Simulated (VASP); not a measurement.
# Ta: density of states, PBEsol and PBEsol with spin–orbit coupling

Ta in the cubic space group Im3̄m, a = 3.303 Å. The same cell was run in VASP with PBEsol and PBEsol with spin–orbit coupling. Each set counts from its own Fermi level. Curves are smoothed (Gaussian, σ = 0.1 eV). Projections count the spheres around the atoms, so they don't add up to the total.

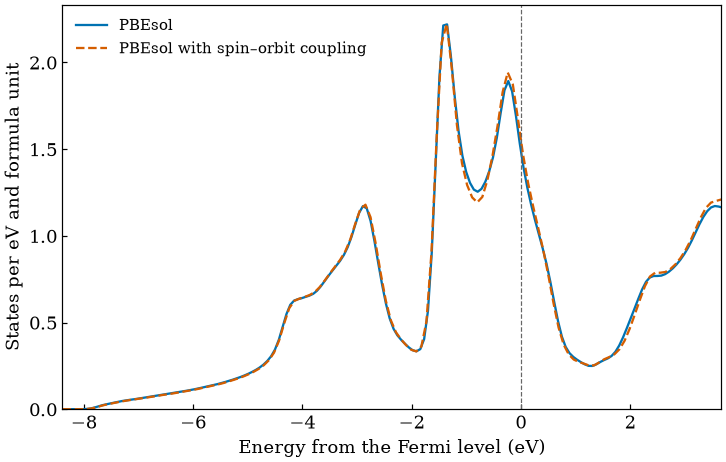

Means are taken over the group of filled bands that holds most of a shell.

| level | states at the Fermi level (per eV and formula unit) | mean energy of filled Ta d (eV) |
| --- | --- | --- |
| PBEsol | 1.4 | −1.61 |
| PBEsol with spin–orbit coupling | 1.5 | −1.61 |

The mean energies in the table differ by less than 0.1 eV. A mean energy doesn't show how spin–orbit coupling splits a shell; the curves do.

Values given without a source come from calculations.

Wall times of the underlying runs (VASP, SCF and DOS, Ta, 1 atom, k-mesh 14×14×14, cutoff 400 eV), all on 2 MPI ranks of AMD EPYC 7R43 (Zen 3), shared host:

| level | wall time |
| --- | --- |
| PBEsol | 9.6 s |
| PBEsol, spin-orbit | 28 s |
